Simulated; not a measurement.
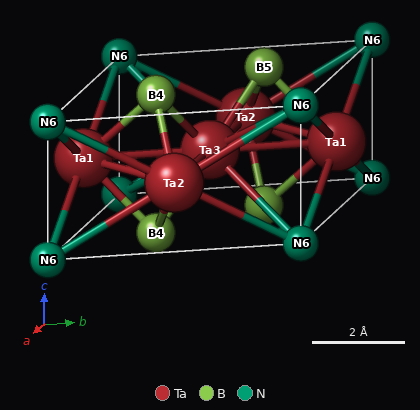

The input geometry (ball-and-stick view of the cell of the calculation, seen slightly off an axis; atoms are numbered from 1 in the order of the input).

## Single-point calculation, with input and output: Ta$_{3}$B$_{2}$N

The run: single-point calculation of Ta$_{3}$B$_{2}$N (P6/mmm, 6 atoms in the cell). Method and program: DFT PBE, scalar-relativistic, plane waves, PAW, spin-polarised.

The structure was made by a generator, so it may or may not be a known phase. Figures and captions count atoms from 1; the log counts them from 0 in places.

Output:
```
Engine: dft, x86_64-unknown-linux-gnu
Pseudopotentials: kind: paw
Pseudopotential: Ta, paw, valence charge 13, recommended cutoff 420 eV (normal), Ta.paw
Pseudopotential: B, paw, valence charge 3, recommended cutoff 420 eV (normal), B.paw
Pseudopotential: N, paw, valence charge 5, recommended cutoff 420 eV (normal), N.paw
Functional definition: PBE
  parameter kappa = 0.804
  parameter beta = 0.06672455060314922
  exchange = pbe_x(kappa = kappa, mu = beta*pi^2/3)
  correlation = pbe_c(beta = beta)
Crystal: 6 atoms, lattice volume = 89.293 Å³
Basis set: ecut = 420 eV, 1739 PW (Γ), exchange–correlation on 80×80×48 points (8 copies of the dense FFT grid, shifted against one another)
Bands: 33, of which v1, the nominal top of the filled ones, is band 25 counted from 1 (24 counted from 0)
Symmetry: 24 space group operations
Space group: P6/mmm (ITA 191), of the structure as read, at distance tolerance 4.5e-5 Å
Magnetic group: BNS 191.233 (UNI 1463), of the structure as read, at distance tolerance 4.5e-5 Å
k-points: 28 of 216
Non-local potential: Ta, projectors of the file, l = 0: 3, l = 1: 2, l = 2: 2, l = 3: 1
Non-local potential: B, projectors of the file, l = 0: 2, l = 1: 2, l = 2: 1
Non-local potential: N, projectors of the file, l = 0: 2, l = 1: 2, l = 2: 1
PAW form: soft (Blöchl's): semilocal exchange-correlation on the pseudo side does not see the compensation charge
PAW one-centre angular grid: Ta, 590 points (default); XC on 64 Gauss nodes
PAW one-centre angular grid: B, 110 points (default); XC on 64 Gauss nodes
PAW one-centre angular grid: N, 110 points (default); XC on 64 Gauss nodes
Initial density: superposition of atomic densities (chi_scale 0.1, normalization cell, long waves kept (reshape's long-wave potential 0.07 eV rms))
Starting moments: Σ|m| = 3 μB on 3 of 6 sites
Initial wavefunctions: pseudopotential atomic-orbital guess
Functional: x = pbe(κ = 0.804, μ = 0.2195149727645171), c = pbe(β = 0.06672455060314922)
SCF iter   1: F=—  HF=-30502.137312 eV  |F-HF|=—  |Δ(HF+E_count)|=         —  Δρ=1.07e-1 (↑1.02e-1 ↓1.07e-1)  dr2=9.75e1  dr2_m=7.60e-1  M=0.886 μB ∫|m|=0.951 μB  β_m=0.30  ethr=3.10e-3  ⟨swp⟩=6.1  Hψ=7792  notcnv=0
preconditioner: auto → Kerker (q_TF=auto, 2.477 Å⁻¹)  [metal: Δε(μ)=0.014 eV  Ē_g=7.001 eV  σ=0.100 eV  W_gap=0.08  n_scr=26 (ndim 8)  ℏωp=20.0 eV  f_vac=0.000  D(μ)=3.71/eV (n_scr^D=32)]
spin=Collinear: Kerker preconditioning applied to the charge; magnetization (m = ρ↑ − ρ↓) channel mixes plain (no charge-response kernel on spin).
SCF iter   2: F=—  HF=-30490.439987 eV  |F-HF|=—  |Δ(HF+E_count)|=    1.17e1  Δρ=4.96e-2 (↑4.96e-2 ↓4.76e-2)  dr2=1.98e1  dr2_m=4.82e-1  M=0.443 μB ∫|m|=0.506 μB  β_m=0.30  ethr=3.10e-3  ⟨swp⟩=4.3  Hψ=4260  notcnv=0  defer=107
SCF iter   3: F=—  HF=-30488.290029 eV  |F-HF|=—  |Δ(HF+E_count)|=    2.15e0  Δρ=4.82e-2 (↑4.82e-2 ↓4.42e-2)  dr2=8.15e0  dr2_m=2.73e-1  M=0.215 μB ∫|m|=0.296 μB  β_m=0.30  ethr=3.10e-3  ⟨swp⟩=3.3  Hψ=3639  notcnv=0  defer=103
SCF iter   4: F=—  HF=-30515.059622 eV  |F-HF|=—  |Δ(HF+E_count)|=    2.68e1  Δρ=1.38e-1 (↑1.33e-1 ↓1.38e-1)  dr2=1.21e2  dr2_m=8.62e-2  M=0.637 μB ∫|m|=0.651 μB  β_m=0.30  ethr=3.10e-3  ⟨swp⟩=5.2  Hψ=5414  notcnv=0  defer=115
SCF iter   5: F=—  HF=-30488.620966 eV  |F-HF|=—  |Δ(HF+E_count)|=    2.64e1  Δρ=5.29e-2 (↑4.90e-2 ↓5.29e-2)  dr2=1.92e1  dr2_m=6.64e-2  M=0.357 μB ∫|m|=0.384 μB  β_m=0.30  ethr=3.10e-3  ⟨swp⟩=3.9  Hψ=4545  notcnv=0  defer=108
SCF iter   6: F=—  HF=-30491.291373 eV  |F-HF|=—  |Δ(HF+E_count)|=    2.67e0  Δρ=7.62e-2 (↑7.31e-2 ↓7.62e-2)  dr2=4.17e1  dr2_m=3.09e-2  M=0.398 μB ∫|m|=0.409 μB  β_m=0.30  ethr=3.10e-3  ⟨swp⟩=2.4  Hψ=3365  notcnv=0  defer=121
SCF iter   7: F=—  HF=-30490.193581 eV  |F-HF|=—  |Δ(HF+E_count)|=    1.10e0  Δρ=7.61e-2 (↑7.61e-2 ↓7.55e-2)  dr2=3.07e1  dr2_m=2.23e-2  M=0.257 μB ∫|m|=0.261 μB  β_m=0.30  ethr=3.10e-3  ⟨swp⟩=4.1  Hψ=4907  notcnv=0  defer=89
SCF iter   8: F=—  HF=-30490.060994 eV  |F-HF|=—  |Δ(HF+E_count)|=   1.33e-1  Δρ=6.87e-2 (↑6.74e-2 ↓6.87e-2)  dr2=2.91e1  dr2_m=1.01e-2  M=0.278 μB ∫|m|=0.287 μB  β_m=0.30  ethr=3.10e-3  ⟨swp⟩=4.1  Hψ=4677  notcnv=0  defer=117
SCF iter   9: F=—  HF=-30486.903742 eV  |F-HF|=—  |Δ(HF+E_count)|=    3.16e0  Δρ=4.50e-3 (↑4.50e-3 ↓4.42e-3)  dr2=2.19e-2  dr2_m=1.21e-2  M=0.055 μB ∫|m|=0.088 μB  β_m=0.30  ethr=3.10e-3  ⟨swp⟩=4.4  Hψ=3721  notcnv=0  defer=77
SCF iter  10: F=—  HF=-30487.113296 eV  |F-HF|=—  |Δ(HF+E_count)|=   2.10e-1  Δρ=2.24e-2 (↑2.23e-2 ↓2.24e-2)  dr2=3.13e0  dr2_m=5.86e-3  M=0.059 μB ∫|m|=0.100 μB  β_m=0.30  ethr=4.37e-5  ⟨swp⟩=3.0  Hψ=3316  notcnv=0  defer=98
SCF iter  11: F=—  HF=-30486.919914 eV  |F-HF|=—  |Δ(HF+E_count)|=   1.93e-1  Δρ=5.58e-3 (↑5.58e-3 ↓5.55e-3)  dr2=1.57e-1  dr2_m=3.57e-3  M=0.029 μB ∫|m|=0.070 μB  β_m=0.30  ethr=4.37e-5  ⟨swp⟩=2.4  Hψ=3099  notcnv=0  defer=98
SCF iter  12: F=—  HF=-30486.916218 eV  |F-HF|=—  |Δ(HF+E_count)|=   3.70e-3  Δρ=4.91e-3 (↑4.91e-3 ↓4.84e-3)  dr2=9.46e-2  dr2_m=1.92e-3  M=0.020 μB ∫|m|=0.060 μB  β_m=0.30  ethr=4.37e-5  ⟨swp⟩=2.0  Hψ=2981  notcnv=0  defer=98
Mixer restart at iter 12: flushing history
spin-set hold released at iteration 12 (site moments contracting): the magnetisation degrees of freedom join the quasi-Newton model from the next iteration; the mixer history was flushed
SCF iter  13: F=—  HF=-30486.911446 eV  |F-HF|=—  |Δ(HF+E_count)|=   4.77e-3  Δρ=2.32e-3 (↑2.29e-3 ↓2.32e-3)  dr2=1.89e-2  dr2_m=1.17e-3  M=0.005 μB ∫|m|=0.053 μB  β_m=0.27  ethr=4.37e-5  ⟨swp⟩=2.0  Hψ=2574  notcnv=0  defer=98
SCF iter  14: F=—  HF=-30486.910351 eV  |F-HF|=—  |Δ(HF+E_count)|=   1.09e-3  Δρ=1.61e-3 (↑1.61e-3 ↓1.36e-3)  dr2=2.02e-3  dr2_m=8.46e-4  M=-0.001 μB ∫|m|=0.051 μB  β_m=0.45  ethr=3.79e-5  ⟨swp⟩=1.3  Hψ=1821  notcnv=0  defer=98
SCF iter  15: F=—  HF=-30486.910764 eV  |F-HF|=—  |Δ(HF+E_count)|=   4.12e-4  Δρ=7.48e-4 (↑6.41e-4 ↓7.48e-4)  dr2=8.74e-5  dr2_m=3.83e-4  M=-0.029 μB ∫|m|=0.054 μB  β_m=0.75  ethr=4.04e-6  ⟨swp⟩=1.6  Hψ=2093  notcnv=0  defer=98
SCF iter  16: F=—  HF=-30486.911355 eV  |F-HF|=—  |Δ(HF+E_count)|=   5.91e-4  Δρ=1.20e-3 (↑1.14e-3 ↓1.20e-3)  dr2=1.45e-5  dr2_m=1.12e-3  M=-0.062 μB ∫|m|=0.085 μB  β_m=0.75  ethr=1.75e-7  ⟨swp⟩=2.4  Hψ=2559  notcnv=0  defer=96
SCF iter  17: F=—  HF=-30486.911204 eV  |F-HF|=—  |Δ(HF+E_count)|=   1.50e-4  Δρ=1.05e-3 (↑1.05e-3 ↓1.03e-3)  dr2=2.23e-5  dr2_m=8.83e-4  M=-0.055 μB ∫|m|=0.076 μB  β_m=0.88  ethr=2.89e-8  ⟨swp⟩=2.0  Hψ=2490  notcnv=0  defer=95
SCF iter  18: F=—  HF=-30486.912158 eV  |F-HF|=—  |Δ(HF+E_count)|=   9.54e-4  Δρ=1.67e-3 (↑1.61e-3 ↓1.67e-3)  dr2=3.47e-6  dr2_m=2.19e-3  M=-0.089 μB ∫|m|=0.116 μB  β_m=0.80  ethr=2.89e-8  ⟨swp⟩=3.0  Hψ=3112  notcnv=0  defer=95  recentre
SCF iter  19: F=—  HF=-30486.910758 eV  |F-HF|=—  |Δ(HF+E_count)|=   1.40e-3  Δρ=5.06e-4 (↑5.06e-4 ↓3.33e-4)  dr2=4.77e-5  dr2_m=1.42e-4  M=-0.022 μB ∫|m|=0.029 μB  β_m=0.97  ethr=6.94e-9  ⟨swp⟩=3.8  Hψ=3904  notcnv=0  defer=95
SCF iter  20: F=—  HF=-30486.910670 eV  |F-HF|=—  |Δ(HF+E_count)|=   8.79e-5  Δρ=6.59e-5 (↑6.59e-5 ↓4.38e-5)  dr2=1.16e-6  dr2_m=2.18e-6  M=0.002 μB ∫|m|=0.003 μB  β_m=0.98  ethr=6.94e-9  ⟨swp⟩=3.4  Hψ=3782  notcnv=0  defer=94
SCF iter  21: F=—  HF=-30486.910670 eV  |F-HF|=—  |Δ(HF+E_count)|=   4.79e-9  Δρ=4.30e-5 (↑4.30e-5 ↓2.29e-5)  dr2=2.44e-7  dr2_m=8.63e-7  M=-0.002 μB ∫|m|=0.004 μB  β_m=0.99  ethr=2.32e-9  ⟨swp⟩=2.5  Hψ=2502  notcnv=0  defer=94
SCF iter  22: F=—  HF=-30486.910670 eV  |F-HF|=—  |Δ(HF+E_count)|=   4.13e-7  Δρ=1.60e-5 (↑1.60e-5 ↓1.03e-5)  dr2=4.77e-8  dr2_m=1.40e-7  M=-0.001 μB ∫|m|=0.003 μB  β_m=1.00  ethr=2.00e-10  ⟨swp⟩=10.9  Hψ=7990  notcnv=0
iter 23 did not close the SCF: its close was put off for a magnetic moment that had not settled (scf_convergence_deferred on its scf_iter line)
SCF iter  23: F=-30486.910670 eV  HF=-30486.910670 eV  |F-HF|=2.44e-8  |Δ(HF+E_count)|=   2.38e-8  Δρ=7.72e-6 (↑7.72e-6 ↓6.90e-6)  dr2=1.18e-8  dr2_m=4.19e-8  M=-0.001 μB ∫|m|=0.002 μB  β_m=1.00  ethr=9.55e-11  ⟨swp⟩=4.2  Hψ=5284  notcnv=0
iter 24 did not close the SCF: its close was put off for a magnetic moment that had not settled (scf_convergence_deferred on its scf_iter line)
SCF iter  24: F=-30486.910670 eV  HF=-30486.910670 eV  |F-HF|=1.41e-8  |Δ(HF+E_count)|=   6.54e-8  Δρ=3.80e-6 (↑1.18e-6 ↓3.80e-6)  dr2=2.05e-8  dr2_m=3.57e-9  M=-0.000 μB ∫|m|=0.001 μB  β_m=1.00  ethr=2.35e-11  ⟨swp⟩=1.6  Hψ=5878  notcnv=0
iter 25 did not close the SCF: its close was put off for a magnetic moment that had not settled (scf_convergence_deferred on its scf_iter line)
SCF iter  25: F=-30486.910670 eV  HF=-30486.910670 eV  |F-HF|=2.87e-10  |Δ(HF+E_count)|=   1.48e-8  Δρ=1.12e-6 (↑7.95e-7 ↓1.12e-6)  dr2=4.38e-10  dr2_m=6.96e-10  M=-0.000 μB ∫|m|=0.000 μB  β_m=1.00  ethr=2.35e-11  ⟨swp⟩=2.1  Hψ=5317  notcnv=0
SCF iter  26: F=-30486.910670 eV  HF=-30486.910670 eV  |F-HF|=2.55e-11  |Δ(HF+E_count)|=   1.66e-9  Δρ=3.32e-7 (↑3.32e-7 ↓1.99e-7)  dr2=9.23e-11  dr2_m=4.72e-11  M=0.000 μB ∫|m|=0.000 μB  ethr=1.00e-12  ⟨swp⟩=1.1  Hψ=5577  notcnv=0
WARN: the starting moments were not kept: the SCF closed with an absolute magnetisation of 4.0e-5 μB, where they sum to 3 μB in size (3 sites). That is at most 0.1 of that sum. Measured as dr2_m measures the in/out step, that magnetisation stands 4.9e-10 eV from none, at or under the dr2_threshold of 1.0e-7 eV: it is no larger than a step whose dr2_m would equal this threshold. The system may hold no moment; this SCF shows only that its start led to no more than that. To try another start: raise the starting moments (crystal.atoms[].spin, magnetization.per_species, magnetization.initial_magnetization, or on a non-collinear deck that types none of these the spinor_matrix: blocks that start its atoms; where the total moment is fixed, keep their sum and leave initial_magnetization as it is; typed ones take the place of any that the run laid by itself, positive ones on a crystal's lanthanoids without a Hubbard term where scf.initial_density.shell_occupations: [] is typed) or, if the notice of its spin-set hold's release reads "site moments contracting" or "site moments show no strong build", lengthen the hold (scf.mixing.spin_hold: { on: { confirm: 4 } }). Each may lead to a state that holds a moment. A second SCF, from the converged charge density, with the starting moments and any scf.initial_density.shell_occupations laid on it anew, would have followed, and was not run: the deck does not ask for one (magnetization.retry_lost_moments is false, the default). To let it run, set magnetization.retry_lost_moments: true and run the deck again, where that key's refused combinations let it; where memory then withholds it, that run's warning says so.
The SCF converged. Along the directions that its mixing steps explored, a Ritz value of the dielectric operator 1 − χ₀K read negative at each of the last 4 readings (its real part and the size of its imaginary part sum to between -1.0 and -0.95).
SCF 1 converged in 26 iterations: F = -30486.910670 eV  dr2 = 9.23e-11
  greatest PAW one-centre occupation: 0.999 electrons in one spin orbital (limit 2), on the Ta atom at site 1 (counted from 0), in its partial waves of l = 0
```

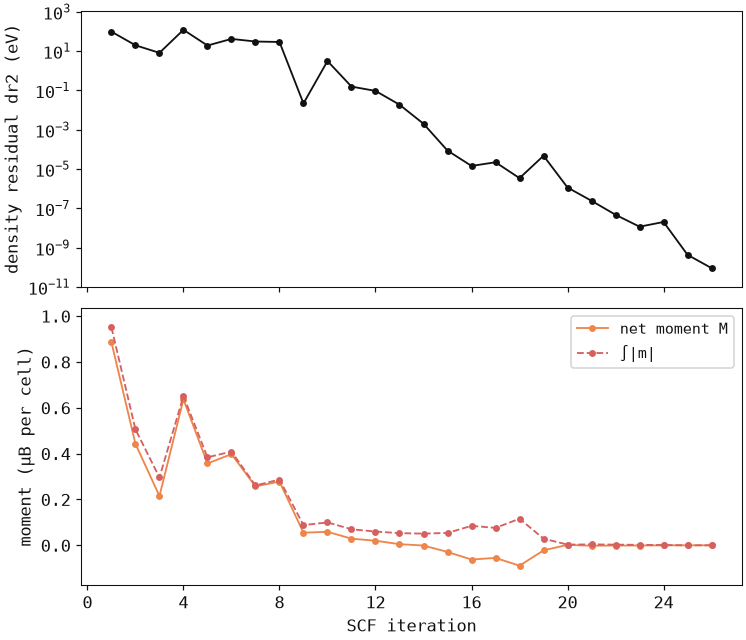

Convergence of the self-consistent field: density residual dr2 and magnetic moment against the SCF iteration. The residual falls unevenly and jumps up by a factor of two or more 4 times on the way down. The net moment goes from 0.9 to 0.0 μB per cell, and ∫|m| falls to zero.

```
No search for a lower state was made along the close's negative reading: the deck asks for none (scf.lower_state_search: off) (following: asked_to_warn; scf.lower_state_search in the input reference).
SCF converged after 26 iterations
Magnetization: 0.0000 μB (25.0000 up, 25.0000 down)
Absolute magnetization: 0.0000 μB (∫|ρ↑−ρ↓|, with the PAW one-centre terms)
Spin contamination: 0.0000 ħ² per cell (⟨S²⟩ above its minimum at these occupations)
Per-site moments (μB) at R_I (Å): [(1.425945073512568e-6, 0.9408161729203492), (1.4259450735464696e-6, 0.9408161729203492), (1.4259450735618466e-6, 0.9408161729203495), (-2.170090632359284e-6, 0.9408161729203492), (-2.1700906324075945e-6, 0.9408161729203492), (-5.90998003459569e-6, 1.29561946350375)]
Free energy (F): -30486.910670 eV
Harris-Foulkes:  -30486.910670 eV  (|F-HF|=2.55e-11)
Internal energy: -30486.894778 eV  (E = F + TS)
E sigma→0 (E₀):  -30486.902724 eV
Entropy (-TS):   -0.015892 eV (-2.649 meV/atom)
Fermi energy:    12.865382 eV
--- Per-component energies (eV) ---
  E_band       = -479.135757
  E_kinetic    = 1310.295156
  E_local      = -2633.176137  (includes V_loc(G=0)·N_el)
  E_nonlocal   = 115.889908
  E_hartree    = 923.572277
  E_xc         = -774.442490
  E_vxc        = -757.469707  (∫ρ·V_xc dr)
  E_paw        = -25472.835686  (= ΣΔE_a)
  E_vpaw       = -361.820168  (= ΣTr[D̂ρ^β])
  E_aug_tail   = 0.000500  (compensation charges beyond the density's cutoff)
  E_ewald      = -3956.198306
  E_smearing   = -0.015892  (= −TS)
  E_closure    = 0.000000  (closes the sum)
  Σ components = -30486.910670   (vs F -30486.910670, Δ=0.00e0)
--- Forces (eV/Å), atoms counted from 1 ---
  atom   1  Ta     0.00000000    -0.00000000     0.00000000
  atom   2  Ta     0.00000000     0.00000000     0.00000000
  atom   3  Ta     0.00000000     0.00000000     0.00000000
  atom   4  B      0.00000000    -0.00000000     0.00000000
  atom   5  B      0.00000000     0.00000000     0.00000000
  atom   6  N      0.00000000    -0.00000000     0.00000000
  max |Σ_I F_I| component: 2.31e-18 eV/Å
--- Stress (GPa, compression-positive) ---
        0.028984       0.000000       0.000000
        0.000000       0.028984       0.000000
        0.000000       0.000000      -0.001001
  P = ⅓ Tr σ = 0.0190 GPa (0.190 kbar)
--- Band table (eV; the first three rows and the last of 56) ---
  k-point 0 ↑: bands = ["-54.8701", "-54.7944", "-54.7944", "-21.9181", "-21.7633", "-21.7633", "-21.2969", "-21.2521", "-21.1126", "-21.1126", "-20.8507", "-20.8507", "0.2313", "3.1574", "7.8416", "7.8416", "7.9588", "9.4148", "9.9521", "10.4369", "10.4369", "11.2864", "11.2864", "11.6213", "13.0626", "14.2628", "14.2628", "14.5788", "14.5788", "15.1863", "15.6403", "15.6403", "16.9653"]
  k-point 1 ↑: bands = ["-54.8662", "-54.7906", "-54.7906", "-21.9042", "-21.7532", "-21.7532", "-21.3488", "-21.2904", "-21.2005", "-21.2005", "-20.8418", "-20.8418", "0.3881", "3.6447", "6.6754", "8.5226", "8.5226", "9.7253", "10.0240", "10.0240", "10.7209", "10.9397", "11.6004", "11.6004", "12.9180", "12.9180", "13.4457", "15.2258", "15.6058", "15.6058", "15.7843", "15.7843", "16.3662"]
  k-point 2 ↑: bands = ["-54.8583", "-54.7830", "-54.7830", "-21.8762", "-21.7328", "-21.7328", "-21.5373", "-21.3724", "-21.3724", "-21.2776", "-20.8239", "-20.8239", "0.7133", "4.8994", "5.4004", "8.7065", "9.1511", "9.1511", "9.9090", "10.0920", "10.0920", "11.9985", "12.3580", "12.3580", "12.3936", "12.3936", "14.0005", "15.1091", "15.1091", "15.4144", "16.0563", "16.0563", "16.1725"]
  k-point 27 ↓: bands = ["-54.8169", "-54.8169", "-54.7791", "-21.6465", "-21.5595", "-21.5595", "-21.5438", "-21.5438", "-21.4569", "-21.2970", "-21.2970", "-20.9027", "0.8601", "5.9640", "5.9640", "8.4675", "8.4675", "10.0848", "10.0848", "10.2576", "10.2861", "10.8020", "12.1943", "12.7311", "12.7311", "13.0275", "13.0275", "14.8714", "14.8714", "15.0126", "15.0126", "15.7051", "15.8630"]
--- Löwdin populations: 6 sites ---
  site symbol       q [e]    m [muB]
     0     Ta     12.2033     0.0000
     1     Ta     12.2033     0.0000
     2     Ta     12.2033     0.0000
     3      B      3.8268    -0.0000
     4      B      3.8268    -0.0000
     5      N      5.5627    -0.0000
  spilling = 0.003476 (of n_electrons = 50.000000)
```

File populations.tsv:
```
# site	symbol	l	j	q_up	q_dn
# orbitals = lowdin
# n_electrons = 50.000000
# spilling = 0.003476
0	Ta	0_5S	-	0.964260	0.964260
0	Ta	0_6S	-	0.284747	0.284746
0	Ta	1_5P	-	2.984916	2.984916
0	Ta	2_5D	-	1.867745	1.867742
1	Ta	0_5S	-	0.964260	0.964260
1	Ta	0_6S	-	0.284747	0.284746
1	Ta	1_5P	-	2.984916	2.984916
1	Ta	2_5D	-	1.867745	1.867742
2	Ta	0_5S	-	0.964260	0.964260
2	Ta	0_6S	-	0.284747	0.284746
2	Ta	1_5P	-	2.984916	2.984916
2	Ta	2_5D	-	1.867745	1.867742
3	B	0_2S	-	0.525474	0.525475
3	B	1_2P	-	1.387900	1.387902
4	B	0_2S	-	0.525474	0.525475
4	B	1_2P	-	1.387900	1.387902
5	N	0_2S	-	0.976712	0.976712
5	N	1_2P	-	1.804636	1.804643
```

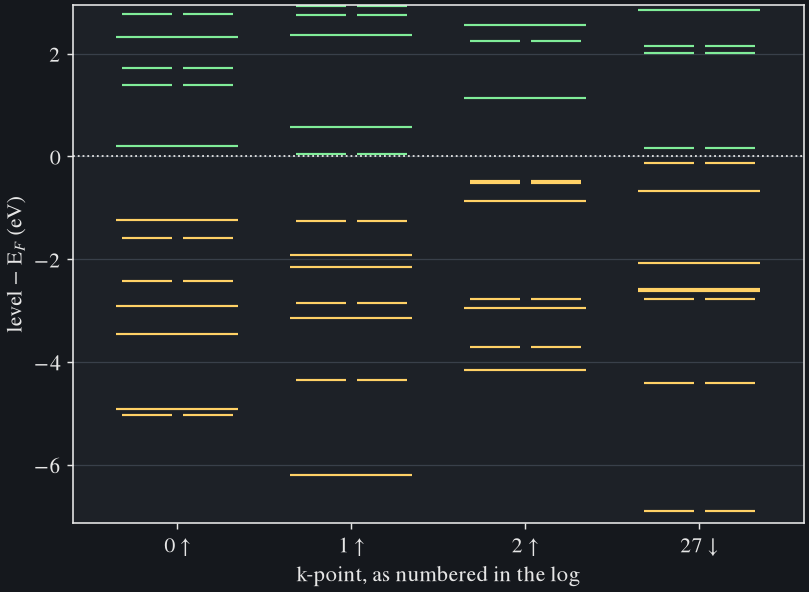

Kohn–Sham levels near the Fermi level (dotted) at the few k-points that the log prints; levels within 0.02 eV of each other stand side by side. The system is metallic on the full mesh.

This output came from the following input.

Input:
```yaml
crystal:
  lattice:
    - [5.729491427, 0.0, 0.0]
    - [-2.8647457135, 4.9618851266, 0.0]
    - [0.0, 0.0, 3.1408956691]
  atoms:
    - { symbol: Ta, position: [0.5, 0.0, 0.5], spin: 1.0 }
    - { symbol: Ta, position: [0.0, 0.5, 0.5], spin: 1.0 }
    - { symbol: Ta, position: [0.5, 0.5, 0.5], spin: 1.0 }
    - { symbol: B, position: [0.6666666667, 0.3333333333, 0.0] }
    - { symbol: B, position: [0.3333333333, 0.6666666667, 0.0] }
    - { symbol: "N", position: [0.0, 0.0, 0.0] }
basis:
  ecutwfc: 420
kpoints:
  mp_grid: { grid: [6, 6, 6] }
hamiltonian:
  xc: pbe
scf:
  occupations: { method: gaussian, width: 0.1 }
  lower_state_search: "off"
output:
  forces: true
  stress: true
  eigenvalues: true
  populations: true
magnetization:
  spin_polarized: true
```

Run as:
```bash
dft run input.yaml --threads 1 --pin off --max-ram 2560MiB --backend cpu --events-out ev --progress --plain --runs-dir out
```

Results in brief:

```tsv
quantity	value
outcome	converged
space group (tolerance 0.01 Å)	P6/mmm (191)
electrons treated	50
free energy	−30486.9107 eV
Fermi energy	12.865 eV
gap on the k-point mesh	none (metallic)
net moment of the cell	0.00 μB
integrated absolute moment	0.00 μB
pressure	0.02 GPa
largest force (length of the vector)	under 0.001 eV/Å
hardware	1 thread of AMD EPYC (Zen 3), 32 GiB of memory available, shared host
wall time	20 s
peak memory	0.48 GiB
```

Notes:

The electronic state found may not be the lowest one. The program warns: a screening estimate came out negative during mixing; some starting moments were not kept. Spin–orbit coupling is left out, which matters for Ta.
